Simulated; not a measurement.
## GaN (F-43m): birefringence under uniaxial strain

Cubic GaN (F-43m) is strained along the cube axis z = [001] with x and y held fixed, and the static electronic response is computed along x and z.

Cell: a, b, c = 3.187, 3.187, 3.187 Å (primitive vectors), 2 atoms.

Method: PBE, independent particles, k-mesh 10×10×10 with interpolation inside its cells, Gaussian parameter 0.1 eV.

Launch of the response step: `dft run input.yaml --threads 4 --pin off --max-ram 8192MiB --backend cpu --events-out ev --progress --plain --runs-dir out`. The series took 99 s in all, on 4 threads of Intel(R) Xeon(R) Processor @ 2.50GHz (Skylake/Cascade Lake), on a shared host.

```tsv
strain along z (%)	ε∞ along x	ε∞ along z	ε_z − ε_x
-2.0	5.9853	5.9540	-0.0313
-1.0	6.0365	6.0217	-0.0148
+0.0	6.0925	6.0925	+0.0000
+1.0	?	?	?
+2.0	6.2194	6.2525	+0.0331
+3.0	6.2919	6.3407	+0.0489
```

To first order the splitting is linear in the strain, ε_z − ε_x = −ε² (p₁₁ − p₁₂) · strain.

Working, on the rows shown:

| x = strain | y = ε_z − ε_x |
| --- | --- |
| -0.02 | -0.0313 |
| -0.01 | -0.0148 |
| 0 | 0 |
| 0.02 | 0.0331 |
| 0.03 | 0.0489 |

Means: x̄ = 0.004, ȳ = 0.00718. Σ(x − x̄)(y − ȳ) = 0.002759, Σ(x − x̄)² = 0.00172. Slope = 0.002759 / 0.00172 = 1.604; intercept = ȳ − slope · x̄ = 0.00076279. The line misses the rows shown by at most 0.00076.

Problem. Fill in the last column of the withheld row.

Solution. At x = 0.01 the line gives y = 0.016806. The run gave +0.0166, so the interpolation is off by 0.00021, 0.3 % of the range in the table.

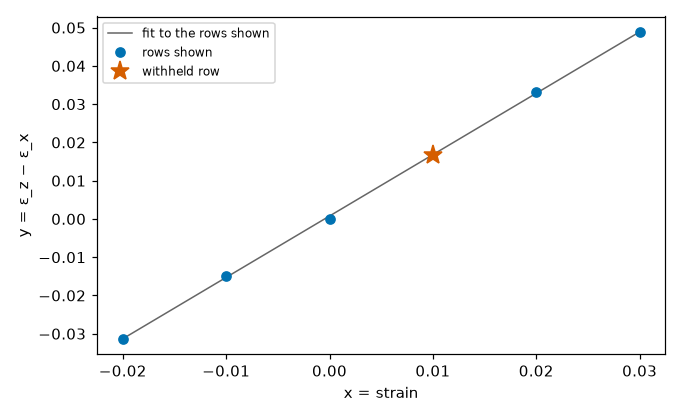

Between the rows on either side of x = 0 the slope is (0.0166 − -0.0148) / (0.01 − (-0.01)) = 1.57. So p₁₁ − p₁₂ = −1.57 / 6.09² = -0.042, and 1 % of strain gives n_z − n_x = +0.0032. These are long-wavelength values at fixed fractional positions; over small gaps they hang strongly on the gap. Excitons are left out and so are local fields; PBE gaps are as a rule too small. Spin-orbit coupling is left out.

[Logs are printed without paths, hosts, clocks, repeated set-up lines and the standing remarks that a program may print on its own settings, such as how far it seeks lower states.]
